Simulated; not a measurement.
# Li3Al2: which structure is lowest, part 3 of 4

Which of 2 starting structures gives the lowest energy for Li3Al2? Each is relaxed alike.

DFT PBE, scalar-relativistic, plane waves, PAW.

**8. Full relaxation (candidate B)**

input.yaml

```yaml
crystal:
  lattice:
    - [4.4480054699, 0.0, 0.0]
    - [-2.2240027349, 3.8520857331, 0.0]
    - [0.0, 0.0, 5.5881973947]
  atoms:
    - { symbol: Li, position: [0.0, 0.0, 0.0] }
    - { symbol: Li, position: [0.3333333333, 0.6666666667, 0.6278172013] }
    - { symbol: Li, position: [0.6666666667, 0.3333333333, 0.3721827987] }
    - { symbol: Al, position: [0.3333333333, 0.6666666667, 0.1084809514] }
    - { symbol: Al, position: [0.6666666667, 0.3333333333, 0.8915190486] }
basis:
  ecutwfc: 420
kpoints:
  mp_grid: { grid: [12, 12, 8] }
hamiltonian:
  xc: pbe
scf:
  occupations: { method: gaussian, width: 0.1 }
output:
  forces: true
  stress: true
  eigenvalues: true
relax:
  adjacent_minimum: "off"
  f_tol: 0.01
  max_steps: 80
  cell: { stress_tol: 0.05 }
```

Command:

```sh
$ dft run input.yaml --threads 1 --pin off --max-ram 2560MiB --backend cpu --events-out ev --progress --plain --runs-dir out
```

Output:

```text
Warning: RAYON_NUM_THREADS=1 ignored (pool sized by the plan → 1); use --threads N
Engine: dft, x86_64-unknown-linux-gnu
Pseudopotentials: kind: paw
Pseudopotential: Li, paw, valence charge 3, recommended cutoff 420 eV (normal), Li.paw
Pseudopotential: Al, paw, valence charge 3, recommended cutoff 420 eV (normal), Al.paw
Functional definition: PBE
  parameter kappa = 0.804
  parameter beta = 0.06672455060314922
  exchange = pbe_x(kappa = kappa, mu = beta*pi^2/3)
  correlation = pbe_c(beta = beta)
Crystal: 5 atoms, lattice volume = 95.749 Å³
Basis set: ecut = 420 eV, 1873 PW (Γ), exchange–correlation on 60×60×80 points (8 copies of the dense FFT grid, shifted against one another)
Bands: 13, of which v1, the nominal top of the filled ones, is band 8 counted from 1 (7 counted from 0)
Symmetry: 12 space group operations
Space group: P-3m1 (ITA 164), of the structure as read, at distance tolerance 4.6e-5 Å
k-points: 131 of 1152
Non-local potential: Li, projectors of the file, l = 0: 3, l = 1: 2, l = 2: 1
Non-local potential: Al, projectors of the file, l = 0: 2, l = 1: 2, l = 2: 1
PAW form: soft (Blöchl's): semilocal exchange-correlation on the pseudo side does not see the compensation charge
PAW one-centre angular grid: Li, 110 points (default); XC on 64 Gauss nodes
PAW one-centre angular grid: Al, 110 points (default); XC on 64 Gauss nodes
Initial density: superposition of atomic densities (neutral atoms: chi_scale 0, normalization atom), corrected by the library's trained network
Initial wavefunctions: pseudopotential atomic-orbital guess
Functional: x = pbe(κ = 0.804, μ = 0.2195149727645171), c = pbe(β = 0.06672455060314922)
SCF iter   1: F=—  HF=-1689.327514 eV  |F-HF|=—  |Δ(HF+E_count)|=         —  Δρ=1.41e-3  dr2=6.61e-3  ethr=1.77e-3  ⟨swp⟩=5.8  Hψ=11158  notcnv=0
preconditioner: auto → Kerker (q_TF=auto, 2.003 Å⁻¹)  [metal: Δε(μ)=0.013 eV  Ē_g=5.984 eV  σ=0.100 eV  W_gap=0.07  n_scr=20 (ndim 8)  ℏωp=11.4 eV  f_vac=0.000  D(μ)=2.25/eV (n_scr^D=20)]
SCF iter   2: F=—  HF=-1689.326367 eV  |F-HF|=—  |Δ(HF+E_count)|=   1.15e-3  Δρ=8.90e-4  dr2=2.68e-3  ethr=4.40e-5  ⟨swp⟩=1.0  Hψ=2751  notcnv=0
SCF iter   3: F=—  HF=-1689.325794 eV  |F-HF|=—  |Δ(HF+E_count)|=   5.72e-4  Δρ=1.34e-4  dr2=2.82e-5  ethr=1.79e-5  ⟨swp⟩=2.0  Hψ=1926  notcnv=0
SCF iter   4: F=—  HF=-1689.325690 eV  |F-HF|=—  |Δ(HF+E_count)|=   1.04e-4  Δρ=4.56e-5  dr2=6.84e-6  ethr=1.88e-7  ⟨swp⟩=2.5  Hψ=2142  notcnv=0
SCF iter   5: F=—  HF=-1689.325691 eV  |F-HF|=—  |Δ(HF+E_count)|=   2.55e-7  Δρ=1.30e-5  dr2=3.84e-7  ethr=4.56e-8  ⟨swp⟩=1.9  Hψ=1795  notcnv=0
SCF iter   6: F=-1689.325691 eV  HF=-1689.325691 eV  |F-HF|=2.90e-9  |Δ(HF+E_count)|=   1.18e-7  Δρ=3.60e-6  dr2=2.38e-8  ethr=6.67e-10  ⟨swp⟩=7.4  Hψ=8567  notcnv=0
SCF 1 converged in 6 iterations: F = -1689.325691 eV  dr2 = 2.38e-8
relax step   1: F+E_penalty+E_count = -1689.32569075 eV  Δ(F+E_penalty+E_count) = +0.000e0 eV  max|allowed force component| = 4.000e-2 eV/Å  Δτ_max = 0.0000 Å  P = +0.031 GPa  Ω = 95.749 Å³  (6 SCF iters, dr2 threshold 1.00e-7 eV, accepted)
Crystal: 5 atoms, lattice volume = 95.807 Å³
Basis set: ecut = 420 eV, 1861 PW (Γ), exchange–correlation on 60×60×80 points (8 copies of the dense FFT grid, shifted against one another)
Initial density: handed on by an earlier stage of this run
Initial wavefunctions: those handed on with the density
iter 1 solved again at ethr=3.42e-6 eV; its pass at ethr=3.10e-3 eV (dr2=5.12e-4 eV) is discarded
SCF iter   1: F=—  HF=-1689.329179 eV  |F-HF|=—  |Δ(HF+E_count)|=         —  Δρ=4.81e-4  dr2=5.65e-4  ethr=3.42e-6  ⟨swp⟩=1.6  Hψ=11982  notcnv=0
preconditioner: auto → Kerker (q_TF=auto, 2.003 Å⁻¹)  [metal: Δε(μ)=0.011 eV  Ē_g=5.973 eV  σ=0.100 eV  W_gap=0.06  n_scr=20 (ndim 8)  ℏωp=11.4 eV  f_vac=0.000  D(μ)=1.65/eV (n_scr^D=8)]
SCF iter   2: F=—  HF=-1689.329086 eV  |F-HF|=—  |Δ(HF+E_count)|=   9.22e-5  Δρ=2.97e-4  dr2=2.21e-4  ethr=3.42e-6  ⟨swp⟩=1.0  Hψ=1703  notcnv=0
SCF iter   3: F=—  HF=-1689.328915 eV  |F-HF|=—  |Δ(HF+E_count)|=   1.72e-4  Δρ=3.62e-5  dr2=2.23e-6  ethr=1.48e-6  ⟨swp⟩=2.2  Hψ=2083  notcnv=0
SCF iter   4: F=-1689.328914 eV  HF=-1689.328914 eV  |F-HF|=6.78e-9  |Δ(HF+E_count)|=   4.37e-7  Δρ=9.01e-6  dr2=1.44e-7  ethr=3.33e-9  ⟨swp⟩=5.6  Hψ=8381  notcnv=0
SCF 2 converged in 4 iterations: F = -1689.328914 eV  dr2 = 1.44e-7
relax step   2: F+E_penalty+E_count = -1689.32891411 eV  Δ(F+E_penalty+E_count) = -3.223e-3 eV  max|allowed force component| = 2.367e-2 eV/Å  Δτ_max = 0.0236 Å  P = +0.012 GPa  Ω = 95.807 Å³  energy of the carried Pulay correction = -8.353e-6 eV  (4 SCF iters, dr2 threshold 5.00e-7 eV, accepted)
Crystal: 5 atoms, lattice volume = 95.877 Å³
iter 1 solved again at ethr=6.21e-7 eV; its pass at ethr=3.10e-3 eV (dr2=9.32e-5 eV) is discarded
SCF iter   1: F=—  HF=-1689.329243 eV  |F-HF|=—  |Δ(HF+E_count)|=         —  Δρ=1.91e-4  dr2=1.01e-4  ethr=6.21e-7  ⟨swp⟩=2.4  Hψ=11539  notcnv=0
preconditioner: auto → Kerker (q_TF=auto, 2.003 Å⁻¹)  [metal: Δε(μ)=0.015 eV  Ē_g=5.967 eV  σ=0.100 eV  W_gap=0.08  n_scr=20 (ndim 8)  ℏωp=11.4 eV  f_vac=0.000  D(μ)=1.56/eV (n_scr^D=8)]
SCF iter   2: F=—  HF=-1689.329225 eV  |F-HF|=—  |Δ(HF+E_count)|=   1.82e-5  Δρ=1.16e-4  dr2=3.93e-5  ethr=6.21e-7  ⟨swp⟩=1.0  Hψ=1703  notcnv=0
SCF iter   3: F=—  HF=-1689.329101 eV  |F-HF|=—  |Δ(HF+E_count)|=   1.25e-4  Δρ=1.33e-5  dr2=3.92e-7  ethr=2.62e-7  ⟨swp⟩=2.2  Hψ=2088  notcnv=0
SCF iter   4: F=—  HF=-1689.329099 eV  |F-HF|=—  |Δ(HF+E_count)|=   2.20e-6  Δρ=4.27e-6  dr2=3.87e-8  ethr=2.33e-10  ⟨swp⟩=5.2  Hψ=7925  notcnv=0
SCF iter   5: F=-1689.329099 eV  HF=-1689.329099 eV  |F-HF|=1.09e-9  |Δ(HF+E_count)|=   3.15e-9  Δρ=1.19e-6  dr2=2.62e-9  ethr=2.33e-10  ⟨swp⟩=4.0  Hψ=4634  notcnv=0
SCF 3 converged in 5 iterations: F = -1689.329099 eV  dr2 = 2.62e-9
relax step   3: F+E_penalty+E_count = -1689.32909851 eV  Δ(F+E_penalty+E_count) = -1.844e-4 eV  max|allowed force component| = 1.271e-2 eV/Å  Δτ_max = 0.0103 Å  P = -0.010 GPa  Ω = 95.877 Å³  energy of the carried Pulay correction = -1.858e-5 eV  (5 SCF iters, dr2 threshold 3.50e-8 eV, accepted)
Crystal: 5 atoms, lattice volume = 95.879 Å³
iter 1 solved again at ethr=1.16e-7 eV; its pass at ethr=3.10e-3 eV (dr2=1.75e-5 eV) is discarded
SCF iter   1: F=—  HF=-1689.329262 eV  |F-HF|=—  |Δ(HF+E_count)|=         —  Δρ=6.87e-5  dr2=1.79e-5  ethr=1.16e-7  ⟨swp⟩=2.3  Hψ=10775  notcnv=0
preconditioner: auto → Kerker (q_TF=auto, 2.003 Å⁻¹)  [metal: Δε(μ)=0.011 eV  Ē_g=5.970 eV  σ=0.100 eV  W_gap=0.06  n_scr=20 (ndim 8)  ℏωp=11.4 eV  f_vac=0.000  D(μ)=1.61/eV (n_scr^D=8)]
SCF iter   2: F=—  HF=-1689.329148 eV  |F-HF|=—  |Δ(HF+E_count)|=   1.15e-4  Δρ=4.15e-5  dr2=6.79e-6  ethr=1.16e-7  ⟨swp⟩=1.0  Hψ=1703  notcnv=0
SCF iter   3: F=—  HF=-1689.329144 eV  |F-HF|=—  |Δ(HF+E_count)|=   3.30e-6  Δρ=5.23e-6  dr2=7.20e-8  ethr=4.53e-8  ⟨swp⟩=2.1  Hψ=2012  notcnv=0
SCF iter   4: F=-1689.329144 eV  HF=-1689.329144 eV  |F-HF|=9.82e-11  |Δ(HF+E_count)|=   8.92e-9  Δρ=1.88e-6  dr2=6.06e-9  ethr=6.74e-11  ⟨swp⟩=4.2  Hψ=5005  notcnv=0
SCF 4 converged in 4 iterations: F = -1689.329144 eV  dr2 = 6.06e-9
relax step   4: F+E_penalty+E_count = -1689.32914427 eV  Δ(F+E_penalty+E_count) = -4.577e-5 eV  max|allowed force component| = 4.547e-4 eV/Å  Δτ_max = 0.0030 Å  P = -0.003 GPa  Ω = 95.879 Å³  energy of the carried Pulay correction = -1.881e-5 eV  (4 SCF iters, dr2 threshold 1.01e-8 eV, accepted)
Initial wavefunctions: pseudopotential atomic-orbital guess (no wavefunctions were taken with the density)
iter 1 solved again at ethr=4.18e-8 eV; its pass at ethr=3.10e-3 eV (dr2=6.28e-6 eV) is discarded
SCF iter   1: F=—  HF=-1689.329280 eV  |F-HF|=—  |Δ(HF+E_count)|=         —  Δρ=2.66e-5  dr2=2.40e-8  ethr=4.18e-8  ⟨swp⟩=3.0  Hψ=15552  notcnv=0
preconditioner: auto → Kerker (q_TF=auto, 2.003 Å⁻¹)  [metal: Δε(μ)=0.011 eV  Ē_g=5.969 eV  σ=0.100 eV  W_gap=0.06  n_scr=20 (ndim 8)  ℏωp=11.4 eV  f_vac=0.000  D(μ)=1.61/eV (n_scr^D=8)]
SCF iter   2: F=—  HF=-1689.329174 eV  |F-HF|=—  |Δ(HF+E_count)|=   1.06e-4  Δρ=1.35e-5  dr2=8.78e-9  ethr=1.60e-10  ⟨swp⟩=2.0  Hψ=2699  notcnv=0
SCF iter   3: F=—  HF=-1689.329176 eV  |F-HF|=—  |Δ(HF+E_count)|=   2.43e-6  Δρ=1.07e-6  dr2=8.98e-10  ethr=5.85e-11  ⟨swp⟩=2.2  Hψ=2369  notcnv=0
SCF iter   4: F=—  HF=-1689.329176 eV  |F-HF|=—  |Δ(HF+E_count)|=   8.20e-9  Δρ=5.46e-7  dr2=4.28e-10  ethr=5.99e-12  ⟨swp⟩=1.6  Hψ=1944  notcnv=0
SCF iter   5: F=-1689.329176 eV  HF=-1689.329176 eV  |F-HF|=4.27e-11  |Δ(HF+E_count)|=   2.12e-9  Δρ=1.10e-7  dr2=2.92e-11  ethr=1.00e-12  ⟨swp⟩=3.1  Hψ=5634  notcnv=0
SCF 5 converged in 5 iterations: F = -1689.329176 eV  dr2 = 2.92e-11
relax step   5: F+E_penalty+E_count = -1689.32917603 eV  Δ(F+E_penalty+E_count) = -3.176e-5 eV  max|allowed force component| = 4.741e-4 eV/Å  Δτ_max = 0.0000 Å  P = -0.003 GPa  Ω = 95.879 Å³  stress off target by 6.23e-3 GPa  SCF on the basis re-selected at this cell (its energy is not comparable with the rows above)  (5 SCF iters)
basis re-selected at this cell: Δ(F+E_penalty+E_count) = -3.176e-5 eV, ΔP = +0.000 GPa vs the last step (what re-selecting the basis moved, of the pressure what is left beyond the Pulay correction that the steps carried, after the strain that the cell walked since its last selection, with what the two solves' SCF thresholds leave and, on support functions, any second-order correction that the steps lacked; it is no measure of the basis error at this ecutwfc). This SCF's stress stands 6.23e-3 GPa from its target on what of the cell is left free (relax.cell.stress_tol is 5.00e-2 GPa) and its largest allowed force component is 4.74e-4 eV/Å (relax.f_tol is 1.00e-2 eV/Å): within both
SCF converged after 5 iterations
Free energy (F): -1689.329176 eV
Harris-Foulkes:  -1689.329176 eV  (|F-HF|=4.27e-11)
Internal energy: -1689.321151 eV  (E = F + TS)
E sigma→0 (E₀):  -1689.325163 eV
Entropy (-TS):   -0.008025 eV (-1.605 meV/atom)
Fermi energy:    2.690600 eV
--- Per-component energies (eV) ---
  E_band       = -259.646593
  E_kinetic    = 107.473724
  E_local      = -408.833780  (includes V_loc(G=0)·N_el)
  E_nonlocal   = -77.995829
  E_hartree    = 130.522290
  E_xc         = -108.830585
  E_vxc        = -95.664085  (∫ρ·V_xc dr)
  E_paw        = -998.037582  (= ΣΔE_a)
  E_vpaw       = -45.671206  (= ΣTr[D̂ρ^β])
  E_aug_tail   = 0.000037  (compensation charges beyond the density's cutoff)
  E_ewald      = -333.619425
  E_smearing   = -0.008025  (= −TS)
  E_closure    = 0.000000  (closes the sum)
  Σ components = -1689.329176   (vs F -1689.329176, Δ=0.00e0)
--- Forces (eV/Å), atoms counted from 1 ---
  atom   1  Li     0.00000000    -0.00000000     0.00000000
  atom   2  Li     0.00000000     0.00000000    -0.00009183
  atom   3  Li    -0.00000000    -0.00000000     0.00009183
  atom   4  Al     0.00000000     0.00000000     0.00047415
  atom   5  Al    -0.00000000    -0.00000000    -0.00047415
  max |Σ_I F_I| component: 2.78e-17 eV/Å
--- Stress (GPa, compression-positive) ---
       -0.006233       0.000000       0.000000
        0.000000      -0.006233      -0.000000
        0.000000      -0.000000       0.003263
  P = ⅓ Tr σ = -0.0031 GPa (-0.031 kbar)
--- Band table (eV; the first three rows and the last of 131) ---
  k-point 0: bands = ["-43.3230", "-43.3095", "-42.9925", "-4.4545", "0.2146", "1.7064", "3.5237", "3.5237", "4.5947", "4.5947", "5.4362", "8.7691", "8.7691"]
  k-point 1: bands = ["-43.3230", "-43.3095", "-42.9925", "-4.4351", "-0.1117", "2.1852", "3.5590", "3.5590", "4.6170", "4.6170", "5.4218", "8.0411", "8.0411"]
  k-point 2: bands = ["-43.3230", "-43.3095", "-42.9925", "-4.3859", "-0.6081", "3.1392", "3.6515", "3.6515", "4.6729", "4.6729", "5.3861", "7.3113", "7.3113"]
  k-point 130: bands = ["-43.3161", "-43.3161", "-42.9923", "-2.0560", "-2.0560", "0.7205", "1.6967", "1.6967", "2.4515", "7.9710", "7.9710", "8.4855", "8.4855"]
--- Relaxed structure (4 steps of the walk, 4 accepted, 1 SCFs on fresh bases) ---
  F+E_penalty+E_count = -1689.32917603 eV   max|allowed force component| = 4.741e-4 eV/Å   (the final SCF, on the basis selected at the relaxed cell)
  cell:  # Å, volume = 95.8791 Å³
    - [4.427399020981187, -2.8733725578070242e-11, 6.490362394028753e-30]
    - [-2.2136995104657093, 3.834240024874428, -8.656101442450009e-19]
    - [1.882021350598245e-33, -1.255735382862678e-18, 5.648018031756093]
  atoms:
    - { symbol: Li, position: [-6.732100022470355e-35, -9.206491450039436e-35, -2.7889863454467005e-19] }
    - { symbol: Li, position: [0.3333333333333334, 0.6666666666666667, 0.6307378995549172] }
    - { symbol: Li, position: [0.6666666666666667, 0.33333333333333337, 0.36926210044508273] }
    - { symbol: Al, position: [0.3333333333333334, 0.6666666666666667, 0.1104677475947655] }
    - { symbol: Al, position: [0.6666666666666667, 0.33333333333333337, 0.8895322524052346] }
```

It took 21 s on 1 thread of Intel Xeon 6975P-C (Granite Rapids), shared host; peak memory 0.48 GiB.

The steps of the relaxation:

| step | E - E(step 1) (eV/cell) | largest force component (eV/Å) | pressure (GPa) | volume (Å³) |
| --- | --- | --- | --- | --- |
| 1 | 0.0000 | 0.0400 | 0.03 | 95.75 |
| 2 | -0.0032 | 0.0237 | 0.01 | 95.81 |
| 3 | -0.0034 | 0.0127 | -0.01 | 95.88 |
| 4 | -0.0035 | 0.0005 | 0.00 | 95.88 |
| 5 | -0.0035 | 0.0005 | 0.00 | 95.88 |

Step 1 is the start. Step 5 repeats the geometry before it on a plane-wave basis chosen anew for that cell, so its energy need not be comparable with the rows above.

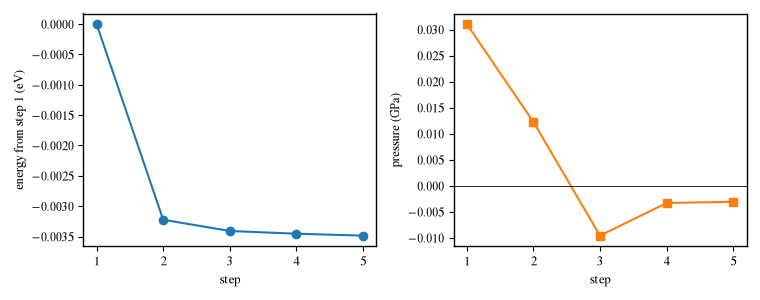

Energy and pressure along the relaxation.

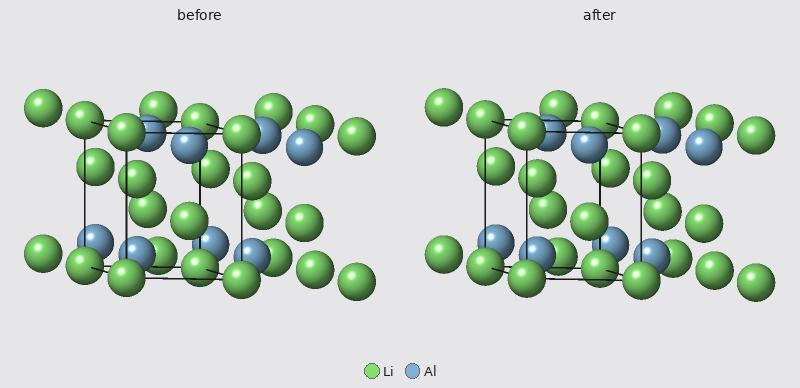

The structure before (left) and after (right) the relaxation, drawn at the same scale. The change is too small to see at this scale.

|  | before | after | change |
| --- | --- | --- | --- |
| a (Å) | 4.448 | 4.427 | -0.5 % |
| b (Å) | 4.448 | 4.427 | -0.5 % |
| c (Å) | 5.588 | 5.648 | +1.1 % |
| volume (Å³/atom) | 19.15 | 19.18 | +0.1 % |
| shortest distance (Å) | 2.639 | 2.631 | -0.3 % |
| space group (0.01 Å) | P-3m1 | P-3m1 | same |

The run keeps the 12 symmetry operations of the start, so it could not have lowered the symmetry.

**9. Changed: xc revpbe, mixing.algorithm broyden, mixing.beta 0.1, mixing.ndim 16, ecutwfc left out**

input.yaml

```yaml
crystal:
  lattice:
    - [4.427399021, 0.0, 0.0]
    - [-2.2136995105, 3.8342400249, 0.0]
    - [0.0, 0.0, 5.6480180318]
  atoms:
    - { symbol: Li, position: [0.0, 0.0, 0.0] }
    - { symbol: Li, position: [0.3333333333, 0.6666666667, 0.6307378996] }
    - { symbol: Li, position: [0.6666666667, 0.3333333333, 0.3692621004] }
    - { symbol: Al, position: [0.3333333333, 0.6666666667, 0.1104677476] }
    - { symbol: Al, position: [0.6666666667, 0.3333333333, 0.8895322524] }
kpoints:
  mp_grid: { grid: [12, 12, 8] }
hamiltonian:
  xc: revpbe
scf:
  occupations: { method: gaussian, width: 0.1 }
  mixing: { algorithm: broyden, beta: 0.1, ndim: 16 }
output:
  forces: true
  eigenvalues: true
  stress: true
```

Command:

```sh
$ dft run input.yaml --threads 1 --pin off --max-ram 2560MiB --backend cpu --events-out ev --progress --plain --runs-dir out
```

Output (excerpt; [...] marks lines left out):

```text
Warning: RAYON_NUM_THREADS=1 ignored (pool sized by the plan → 1); use --threads N
[...]
Pseudopotentials: kind: paw
Pseudopotential: Li, paw, valence charge 3, recommended cutoff 420 eV (normal), Li.paw
Pseudopotential: Al, paw, valence charge 3, recommended cutoff 420 eV (normal), Al.paw
Functional definition: revPBE
[...]
Crystal: 5 atoms, lattice volume = 95.879 Å³
[...]
  atom   4  Al     0.00000000    -0.00000000     0.01811171
  atom   5  Al     0.00000000     0.00000000    -0.01811171
[...]
--- Stress (GPa, compression-positive) ---
        0.912133       0.000000       0.000000
       -0.000000       0.912133       0.000000
        0.000000       0.000000       0.859422
  P = ⅓ Tr σ = 0.8946 GPa (8.946 kbar)
--- Band table (eV; the first three rows and the last of 131) ---
  k-point 0: bands = ["-43.3841", "-43.3710", "-43.0434", "-4.3833", "0.2902", "1.7780", "3.5912", "3.5912", "4.6786", "4.6786", "5.5564", "8.8567", "8.8567"]
[...]
```

Run time: 5 s. Hardware: 1 thread of Intel Xeon 6975P-C (Granite Rapids), shared host; peak memory 0.45 GiB.

| run | ending | energy change | pressure (GPa) | gap (eV) | force (eV/Å) | cycles | time |
| --- | --- | --- | --- | --- | --- | --- | --- |
| step 8 | converged | - | 0.0 | 0.00 | 0.00 | - | 21 s |
| variant | converged | not comparable | 0.9 | 0.00 | 0.02 | 9 | 5 s |

Total energies don't compare across a change of functional; the pressure goes from 0.0 to 0.9 GPa and the largest force goes from 0.00 to 0.02 eV/Å. At this fixed cell a higher pressure means that this functional prefers a larger volume than the reference.

**10. Reference for the rattle test (candidate B)**

input.yaml

```yaml
crystal:
  lattice:
    - [4.427399021, 0.0, 0.0]
    - [-2.2136995105, 3.8342400249, 0.0]
    - [0.0, 0.0, 5.6480180318]
  atoms:
    - { symbol: Li, position: [0.0, 0.0, 0.0] }
    - { symbol: Li, position: [0.3333333333, 0.6666666667, 0.6307378996] }
    - { symbol: Li, position: [0.6666666667, 0.3333333333, 0.3692621004] }
    - { symbol: Al, position: [0.3333333333, 0.6666666667, 0.1104677476] }
    - { symbol: Al, position: [0.6666666667, 0.3333333333, 0.8895322524] }
basis:
  ecutwfc: 420
kpoints:
  mp_grid: { grid: [6, 6, 4] }
hamiltonian:
  xc: pbe
scf:
  occupations: { method: gaussian, width: 0.1 }
output:
  forces: true
  stress: true
  eigenvalues: true
```

Command:

```sh
$ dft run input.yaml --threads 1 --pin off --max-ram 2560MiB --backend cpu --events-out ev --progress --plain --runs-dir out
```

Output (excerpt; [...] marks lines left out):

```text
Warning: RAYON_NUM_THREADS=1 ignored (pool sized by the plan → 1); use --threads N
[...]
Pseudopotentials: kind: paw
Pseudopotential: Li, paw, valence charge 3, recommended cutoff 420 eV (normal), Li.paw
Pseudopotential: Al, paw, valence charge 3, recommended cutoff 420 eV (normal), Al.paw
Functional definition: PBE
[...]
Crystal: 5 atoms, lattice volume = 95.879 Å³
[...]
  atom   4  Al    -0.00000000    -0.00000000    -0.03339507
  atom   5  Al    -0.00000000     0.00000000     0.03339507
[...]
--- Stress (GPa, compression-positive) ---
        0.423047      -0.000000       0.000000
        0.000000       0.423047       0.000000
        0.000000       0.000000      -0.902125
  P = ⅓ Tr σ = -0.0187 GPa (-0.187 kbar)
--- Band table (eV; the first three rows and the last of 24) ---
  k-point 0: bands = ["-43.3292", "-43.3157", "-42.9866", "-4.4489", "0.2138", "1.6992", "3.5287", "3.5287", "4.6023", "4.6023", "5.4421", "8.7682", "8.7682"]
[...]
```

Wall time 0.97 s (1 thread of Intel Xeon 6975P-C (Granite Rapids), shared host); peak memory 0.35 GiB.

(Continued in part 4 of 4.)
